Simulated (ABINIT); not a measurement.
## PbSe (Clausthalite): G0W0 in ABINIT against the wavefunction cutoff in GW

Wanted: the cheapest wavefunction cutoff in GW that holds the gap of PbSe (Clausthalite).

Method: PBE and many-body steps on it, plane waves, in ABINIT 10.8.3.

## (1) Set-up

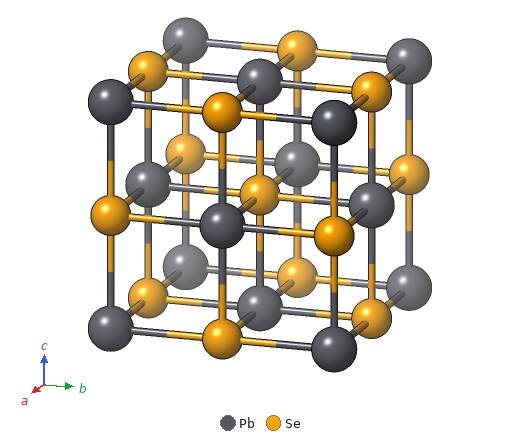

Start, viewed slightly off an axis; lead dark grey, selenium orange. This picture shows the conventional cell, with its axes. Some periodic images of atoms are drawn too.

The cell and positions come from the Crystallography Open Database and are kept as given unless a step says otherwise. Spin-orbit coupling is left out unless a step names it.

## (2) Screening, 4×4×4 mesh, 145 bands, screening to 195.9 eV

This step: ABINIT 10.8.3; RPA screening on PBE, plane waves, norm-conserving pseudopotentials.

The RPA dielectric matrix is built and inverted for each q.

Contents of run.abi:

```
acell 3*1.0 Angstrom
rprim 
  -0.000000000000 3.060650000000 3.060650000000
  3.060650000000 0.000000000000 3.060650000000
  3.060650000000 3.060650000000 -0.000000000000
ntypat 2
znucl 82 34
natom 2
typat 1 2
xred 
  0.000000000000 0.000000000000 0.000000000000
  0.500000000000 0.500000000000 0.500000000000
pp_dirpath "pseudos"
pseudos "Pb.upf, Se.upf"
ecut 39
ngkpt 4 4 4
nshiftk 1
shiftk 0 0 0
kptopt 1
chksymbreak 0
istwfk *1
occopt 1
irdwfk 1
optdriver 3
nband 145
ecuteps 7.2
inclvkb 2
awtr 1
symchi 1
ecutwfn 11.7
indata_prefix "in"
outdata_prefix "out"
tmpdata_prefix "tmp"
```

Command:

```console
$ OMP_NUM_THREADS=1 mpirun -n 8 abinit run.abi > log
```

Log:

```text
.Version 10.8.3 of ABINIT. v10.8.2 released Aug 2026.

 Symmetries : space group Fm -3 m (#225); Bravais cF (face-center cubic)
[... echo of the input left out ...]
== DATASET  1 ==================================================================
-   mpi_nproc: 8, omp_nthreads: 1 (-1 if OMP is not activated)

--- !DatasetInfo
iteration_state: {dtset: 1, }
dimensions: {natom: 2, nkpt: 8, mband: 145, nsppol: 1, nspinor: 1, nspden: 1, mpw: 754, }
cutoff_energies: {ecut:  11.7, pawecutdg:  -1.0, }
electrons: {nelect:   3.00000000E+01, charge:   0.00000000E+00, occopt:   1.00000000E+00, tsmear:   1.00000000E-02, }

 SCREENING: Calculation of the susceptibility and dielectric matrices

 Based on a program developped by R.W. Godby, V. Olevano, G. Onida, and L. Reining.
 Incorporated in ABINIT by V. Olevano, G.-M. Rignanese, and M. Torrent.
.Using double precision arithmetic ; gwpc =  8

[... cell and pseudopotentials left out ...]
--------------------------------------------------------------------------------

 ==== K-mesh for the wavefunctions ====
 Number of points in the irreducible wedge :     8
[... list of points left out ...]
 Together with 48 symmetry operations and time-reversal symmetry
 yields    64 points in the full Brillouin Zone.

 ==== Q-mesh for the screening function ====
 Number of points in the irreducible wedge :     8
[... list of points left out ...]
 Together with 48 symmetry operations and time-reversal symmetry
 yields    64 points in the full Brillouin Zone.

 setmesh: FFT mesh size selected  =    24x   24x   24
          total number of points  =        13824

 vcoul_init : cutoff-mode = AUXILIARY_FUNCTION
 q-points for optical limit:   1
     1)      0.000010    0.000020    0.000030

- screening: taking advantage of time-reversal symmetry
- Maximum band index for partially occupied states nbvw = 15
- Remaining bands to be divided among processors   nbcw = 130
- Number of bands treated by each node ~16

 Number of electrons calculated from density =   28.2856; Expected =   30.0000
 average of density, n =  0.073097
 r_s =    1.4837
 omega_plasma =   26.0798 [eV]

 calculating chi0 at frequencies [eV] :
  1    0.000000E+00    0.000000E+00
  2    0.000000E+00    2.607982E+01

--------------------------------------------------------------------------------
  q-point number  1        q = ( 0.000000, 0.000000, 0.000000) [r.l.u.]
--------------------------------------------------------------------------------
[... chi0 elements left out ...]
 For q-point:  0.000010 0.000020 0.000030
  dielectric constant = 104.2379
  dielectric constant without local fields = 114.3126

  Average fulfillment of the sum rule on Im[epsilon] for q-point    1 :     93.74  [%]
[... wings left out ...]
  q-point number  2        q = ( 0.250000, 0.000000, 0.000000) [r.l.u.]
--------------------------------------------------------------------------------
[... chi0 elements left out ...]
  Average fulfillment of the sum rule on Im[epsilon] for q-point    2 :    198.49  [%]

 [... 6 further q-points ...]
```

Run time: 36 s. Hardware: 8 MPI ranks of Intel Xeon Platinum 8259CL at 2.50GHz (Skylake/Cascade Lake), shared host; peak memory 1.1 GiB; 4.7 min of CPU time.

This step gave:

```
ε∞ with local fields, on this mesh, along the program's q direction : 104.2
the same without local fields                                       : 114.3
plasma frequency                                                    : 26.08 eV
plane waves in the screening matrix                                 : 339
```

Local fields lower ε∞ by 9 %. The value itself is an artefact of the mesh, where one narrow direct gap carries too much weight.

## (3) 11.7 Ha

This step: G0W0 on PBE, plane waves, norm-conserving pseudopotentials.

Changes to run.abi since step 2:

```diff
@@ -23,8 +23,17 @@
 irdwfk 1
-optdriver 3
+optdriver 4
 nband 145
+gwcalctyp 0
+ecutsigx 11.7
+symsigma 1
+nkptgw 2
+kptgw 
+  0.5000000000 0.0000000000 0.0000000000
+  0.0000000000 0.0000000000 0.0000000000
+bdgw 
+  13 18
+  13 18
 ecuteps 7.2
-inclvkb 2
-awtr 1
-symchi 1
+irdscr 1
+ppmodel 1
 ecutwfn 11.7
```

Log:

```text
.Version 10.8.3 of ABINIT. v10.8.2 released Aug 2026.

 Symmetries : space group Fm -3 m (#225); Bravais cF (face-center cubic)
[... echo of the input left out ...]
== DATASET  1 ==================================================================
-   mpi_nproc: 8, omp_nthreads: 1 (-1 if OMP is not activated)

--- !DatasetInfo
iteration_state: {dtset: 1, }
dimensions: {natom: 2, nkpt: 8, mband: 145, nsppol: 1, nspinor: 1, nspden: 1, mpw: 754, }
cutoff_energies: {ecut:  11.7, pawecutdg:  -1.0, }
electrons: {nelect:   3.00000000E+01, charge:   0.00000000E+00, occopt:   1.00000000E+00, tsmear:   1.00000000E-02, }

 SIGMA: Calculation of the GW corrections

 Based on a program developped by R.W. Godby, V. Olevano, G. Onida, and L. Reining.
 Incorporated in ABINIT by V. Olevano, G.-M. Rignanese, and M. Torrent.
.Using double precision arithmetic ; gwpc =  8

[... cell and pseudopotentials left out ...]
--------------------------------------------------------------------------------

 ==== K-mesh for the wavefunctions ====
 Number of points in the irreducible wedge :     8
[... list of points left out ...]
 Together with 48 symmetry operations and time-reversal symmetry
 yields    64 points in the full Brillouin Zone.

 ==== Q-mesh for screening function ====
 Number of points in the irreducible wedge :     8
[... list of points left out ...]
 Together with 48 symmetry operations and time-reversal symmetry
 yields    64 points in the full Brillouin Zone.

 vcoul_init : cutoff-mode = AUXILIARY_FUNCTION
 q-points for optical limit:   1
     1)      0.000010    0.000020    0.000030
 setmesh: FFT mesh size selected  =    25x   25x   25
          total number of points  =        15625

 Number of electrons calculated from density =   28.2856; Expected =   30.0000
 average of density, n =  0.073097
 r_s =    1.4837
 omega_plasma =   26.0798 [eV]

 === KS Band Gaps ===
  >>>> For spin  1
   Minimum direct gap =   0.2973 [eV], located at k-point      :   0.5000  0.0000  0.0000
   Fundamental gap    =   0.2973 [eV], Top of valence bands at :   0.5000  0.0000  0.0000
                                       Bottom of conduction at :   0.5000  0.0000  0.0000
 SIGMA fundamental parameters:
 PLASMON POLE MODEL  1
 number of plane-waves for SigmaX                  725
 number of plane-waves for SigmaC and W            339
 number of plane-waves for wavefunctions           725
 number of bands                                   145
 number of independent spin polarizations            1
 number of spinorial components                      1
 number of k-points in IBZ                           8
 number of q-points in IBZ                           8
 number of symmetry operations                      48
 number of k-points in BZ                           64
 number of q-points in BZ                           64
 number of frequencies for dSigma/dE                 9
 frequency step for dSigma/dE [eV]                0.25
 number of omega for Sigma on real axis              0
 max omega for Sigma on real axis  [eV]           0.00
 zcut for avoiding poles [eV]                     0.10

 EPSILON^-1 parameters (SCR file):
 dimension of the eps^-1 matrix on file            339
 dimension of the eps^-1 matrix used               339
 number of plane-waves for wavefunctions           725
 number of bands                                   145
 number of q-points in IBZ                           8
 number of frequencies                               2
 number of real frequencies                          1
 number of imag frequencies                          1

 matrix elements of self-energy operator (all in [eV])

 Perturbative Calculation

--- !SelfEnergy_ee
iteration_state: {dtset: 1, }
kpoint     : [   0.500,    0.000,    0.000, ]
spin       : 1
KS_gap     :    0.297
QP_gap     :    0.662
Delta_QP_KS:    0.364
data: !SigmaeeData |
     Band     E0 <VxcDFT>   SigX SigC(E0)      Z dSigC/dE  Sig(E)    E-E0       E
       13   2.816 -13.600 -16.522   2.121   0.782  -0.278 -14.227  -0.627   2.189
       14   2.816 -13.600 -16.522   2.121   0.782  -0.278 -14.227  -0.627   2.189
       15   4.283 -13.996 -15.791   0.964   0.793  -0.261 -14.655  -0.658   3.625
       16   4.580 -10.143  -7.392  -3.114   0.809  -0.237 -10.437  -0.294   4.286
       17   5.984 -10.200  -7.409  -3.203   0.807  -0.239 -10.533  -0.333   5.651
       18   5.984 -10.200  -7.409  -3.203   0.807  -0.239 -10.533  -0.333   5.651

--- !SelfEnergy_ee
iteration_state: {dtset: 1, }
kpoint     : [   0.000,    0.000,    0.000, ]
spin       : 1
KS_gap     :    6.584
QP_gap     :    7.012
Delta_QP_KS:    0.429
data: !SigmaeeData |
     Band     E0 <VxcDFT>   SigX SigC(E0)      Z dSigC/dE  Sig(E)    E-E0       E
[...]
16   8.998 -11.386  -7.669  -4.157   0.789  -0.267 -11.734  -0.347   8.651
       17   8.998 -11.386  -7.669  -4.157   0.789  -0.267 -11.734  -0.347   8.651
       18   8.998 -11.386  -7.669  -4.157   0.789  -0.267 -11.734  -0.347   8.651

== END DATASET(S) ==============================================================
================================================================================

 -outvars: echo values of variables after computation  --------
           etotal      0.0000000000E+00
            nband         145
             nkpt           8
          spgroup         225
 [... the other variables as echoed above ...]

 Calculation completed.
```

Run time: 19 s. Hardware: 8 MPI ranks; peak memory 1.3 GiB; 2.4 min of CPU time.

Numbers from this step:

| Property | Result |
| --- | --- |
| G0W0 gap on the points computed | 0.6610 eV |
| starting gap on the mesh | 0.2973 eV |
| k of the valence top | 0.5, 0, 0 |
| k of the conduction bottom | 0.5, 0, 0 |
| Z at the valence top | 0.793 |
| Z at the conduction bottom | 0.809 |
| least direct G0W0 gap on the computed points | 0.6610 eV |

## (4) Screening, 4×4×4 mesh, 145 bands, screening to 195.9 eV

This step: RPA screening on PBE, plane waves, norm-conserving pseudopotentials.

Changes to run.abi since step 3:

```diff
@@ -23,18 +23,9 @@
 irdwfk 1
-optdriver 4
+optdriver 3
 nband 145
-gwcalctyp 0
-ecutsigx 11.7
-symsigma 1
-nkptgw 2
-kptgw 
-  0.5000000000 0.0000000000 0.0000000000
-  0.0000000000 0.0000000000 0.0000000000
-bdgw 
-  13 18
-  13 18
 ecuteps 7.2
-irdscr 1
-ppmodel 1
-ecutwfn 11.7
+inclvkb 2
+awtr 1
+symchi 1
+ecutwfn 19.5
 indata_prefix "in"
```

Log:

```text
.Version 10.8.3 of ABINIT. v10.8.2 released Aug 2026.

 Symmetries : space group Fm -3 m (#225); Bravais cF (face-center cubic)
[... echo of the input left out ...]
== DATASET  1 ==================================================================
-   mpi_nproc: 8, omp_nthreads: 1 (-1 if OMP is not activated)

--- !DatasetInfo
iteration_state: {dtset: 1, }
dimensions: {natom: 2, nkpt: 8, mband: 145, nsppol: 1, nspinor: 1, nspden: 1, mpw: 1639, }
cutoff_energies: {ecut:  19.5, pawecutdg:  -1.0, }
electrons: {nelect:   3.00000000E+01, charge:   0.00000000E+00, occopt:   1.00000000E+00, tsmear:   1.00000000E-02, }

 SCREENING: Calculation of the susceptibility and dielectric matrices

 Based on a program developped by R.W. Godby, V. Olevano, G. Onida, and L. Reining.
 Incorporated in ABINIT by V. Olevano, G.-M. Rignanese, and M. Torrent.
.Using double precision arithmetic ; gwpc =  8

[... cell and pseudopotentials left out ...]
--------------------------------------------------------------------------------

 ==== K-mesh for the wavefunctions ====
 Number of points in the irreducible wedge :     8
[... list of points left out ...]
 Together with 48 symmetry operations and time-reversal symmetry
 yields    64 points in the full Brillouin Zone.

 ==== Q-mesh for the screening function ====
 Number of points in the irreducible wedge :     8
[... list of points left out ...]
 Together with 48 symmetry operations and time-reversal symmetry
 yields    64 points in the full Brillouin Zone.

 setmesh: FFT mesh size selected  =    27x   27x   27
          total number of points  =        19683

 vcoul_init : cutoff-mode = AUXILIARY_FUNCTION
 q-points for optical limit:   1
     1)      0.000010    0.000020    0.000030

- screening: taking advantage of time-reversal symmetry
- Maximum band index for partially occupied states nbvw = 15
- Remaining bands to be divided among processors   nbcw = 130
- Number of bands treated by each node ~16

 Number of electrons calculated from density =   29.8473; Expected =   30.0000
 average of density, n =  0.077132
 r_s =    1.4573
 omega_plasma =   26.7901 [eV]

 calculating chi0 at frequencies [eV] :
  1    0.000000E+00    0.000000E+00
  2    0.000000E+00    2.679010E+01

--------------------------------------------------------------------------------
  q-point number  1        q = ( 0.000000, 0.000000, 0.000000) [r.l.u.]
--------------------------------------------------------------------------------
[... chi0 elements left out ...]
 For q-point:  0.000010 0.000020 0.000030
  dielectric constant = 103.5870
  dielectric constant without local fields = 113.5666

  Average fulfillment of the sum rule on Im[epsilon] for q-point    1 :     86.33  [%]
[... wings left out ...]
  q-point number  2        q = ( 0.250000, 0.000000, 0.000000) [r.l.u.]
--------------------------------------------------------------------------------
[... chi0 elements left out ...]
  Average fulfillment of the sum rule on Im[epsilon] for q-point    2 :    111.80  [%]

 [... 6 further q-points ...]
```

It took 40 s on 8 MPI ranks; peak memory 1.3 GiB.

This step gave:

```
ε∞ with local fields, on this mesh, along the program's q direction : 103.6
the same without local fields                                       : 113.6
plasma frequency                                                    : 26.79 eV
plane waves in the screening matrix                                 : 339
```

## (5) 19.5 Ha

The self-energy is evaluated for the states that the input lists, and the levels follow from it, in one-shot runs by the linearised quasiparticle equation.

This step: G0W0 on PBE, plane waves, norm-conserving pseudopotentials.

Changes to run.abi since step 4:

```diff
@@ -23,8 +23,17 @@
 irdwfk 1
-optdriver 3
+optdriver 4
 nband 145
+gwcalctyp 0
+ecutsigx 19.5
+symsigma 1
+nkptgw 2
+kptgw 
+  0.5000000000 0.0000000000 0.0000000000
+  0.0000000000 0.0000000000 0.0000000000
+bdgw 
+  13 18
+  13 18
 ecuteps 7.2
-inclvkb 2
-awtr 1
-symchi 1
+irdscr 1
+ppmodel 1
 ecutwfn 19.5
```

Log:

```text
.Version 10.8.3 of ABINIT. v10.8.2 released Aug 2026.

 Symmetries : space group Fm -3 m (#225); Bravais cF (face-center cubic)
[... echo of the input left out ...]
== DATASET  1 ==================================================================
-   mpi_nproc: 8, omp_nthreads: 1 (-1 if OMP is not activated)

--- !DatasetInfo
iteration_state: {dtset: 1, }
dimensions: {natom: 2, nkpt: 8, mband: 145, nsppol: 1, nspinor: 1, nspden: 1, mpw: 1639, }
cutoff_energies: {ecut:  19.5, pawecutdg:  -1.0, }
electrons: {nelect:   3.00000000E+01, charge:   0.00000000E+00, occopt:   1.00000000E+00, tsmear:   1.00000000E-02, }

 SIGMA: Calculation of the GW corrections

 Based on a program developped by R.W. Godby, V. Olevano, G. Onida, and L. Reining.
 Incorporated in ABINIT by V. Olevano, G.-M. Rignanese, and M. Torrent.
.Using double precision arithmetic ; gwpc =  8

[... cell and pseudopotentials left out ...]
--------------------------------------------------------------------------------

 ==== K-mesh for the wavefunctions ====
 Number of points in the irreducible wedge :     8
[... list of points left out ...]
 Together with 48 symmetry operations and time-reversal symmetry
 yields    64 points in the full Brillouin Zone.

 ==== Q-mesh for screening function ====
 Number of points in the irreducible wedge :     8
[... list of points left out ...]
 Together with 48 symmetry operations and time-reversal symmetry
 yields    64 points in the full Brillouin Zone.

 vcoul_init : cutoff-mode = AUXILIARY_FUNCTION
 q-points for optical limit:   1
     1)      0.000010    0.000020    0.000030
 setmesh: FFT mesh size selected  =    36x   36x   36
          total number of points  =        46656

 Number of electrons calculated from density =   29.8473; Expected =   30.0000
[...]
number of omega for Sigma on real axis              0
 max omega for Sigma on real axis  [eV]           0.00
 zcut for avoiding poles [eV]                     0.10

 EPSILON^-1 parameters (SCR file):
 dimension of the eps^-1 matrix on file            339
 dimension of the eps^-1 matrix used               339
 number of plane-waves for wavefunctions          1639
 number of bands                                   145
 number of q-points in IBZ                           8
 number of frequencies                               2
 number of real frequencies                          1
 number of imag frequencies                          1

 matrix elements of self-energy operator (all in [eV])

 Perturbative Calculation

--- !SelfEnergy_ee
iteration_state: {dtset: 1, }
kpoint     : [   0.500,    0.000,    0.000, ]
spin       : 1
KS_gap     :    0.297
QP_gap     :    0.721
Delta_QP_KS:    0.424
data: !SigmaeeData |
     Band     E0 <VxcDFT>   SigX SigC(E0)      Z dSigC/dE  Sig(E)    E-E0       E
       13   2.816 -13.300 -16.569   2.105   0.780  -0.282 -14.208  -0.908   1.908
       14   2.816 -13.300 -16.569   2.105   0.780  -0.282 -14.208  -0.908   1.908
       15   4.283 -13.773 -15.802   0.953   0.791  -0.264 -14.624  -0.852   3.431
[...]
--- !SelfEnergy_ee
iteration_state: {dtset: 1, }
kpoint     : [   0.000,    0.000,    0.000, ]
spin       : 1
KS_gap     :    6.584
QP_gap     :    7.171
Delta_QP_KS:    0.587
data: !SigmaeeData |
     Band     E0 <VxcDFT>   SigX SigC(E0)      Z dSigC/dE  Sig(E)    E-E0       E
[...]
17   8.998 -11.288  -7.667  -4.172   0.785  -0.274 -11.720  -0.432   8.566
       18   8.998 -11.288  -7.667  -4.172   0.785  -0.274 -11.720  -0.432   8.566

== END DATASET(S) ==============================================================
================================================================================

 -outvars: echo values of variables after computation  --------
           etotal      0.0000000000E+00
            nband         145
             nkpt           8
          spgroup         225
 [... the other variables as echoed above ...]

 Calculation completed.
```

The job ended after 20 s (8 MPI ranks; peak memory 1.5 GiB).

This step gave:

| Quantity | Value |
| --- | --- |
| G0W0 gap on the points computed | 0.7220 eV |
| starting gap on the mesh | 0.2973 eV |
| k of the valence top | 0.5, 0, 0 |
| k of the conduction bottom | 0.5, 0, 0 |
| Z at the valence top | 0.791 |
| Z at the conduction bottom | 0.807 |
| least direct G0W0 gap on the computed points | 0.7220 eV |

The gap on the mesh goes from 0.30 eV to 0.72 eV, a correction of +0.42 eV.

(Continued in part 2 of 2.)

[Paths, hosts, dates, memory and timing lines, banners, echoed tables and standing remarks are left out of the program output.]

[Logs are printed without paths, hosts, clocks, repeated set-up lines and the standing remarks that a program may print on its own settings, such as how far it seeks lower states.]

[Runs of the session that timed out or met a known fault of the program may be left out.]

[Hosts, paths, dates, database ids (printed as entryN), source tags and the programs' standing remarks are cut or masked in the printed files.]

[G0W0 gaps are taken among the corrected bands and points alone; a level outside them can change the order at an edge.]

[Where the unnamed code stands beside ABINIT at settings called matched, ABINIT's density can come from a denser mesh and the files from another edition; pairs whose starting gaps differed by over 0.03 eV were left out, so agreement reads better than it is.]
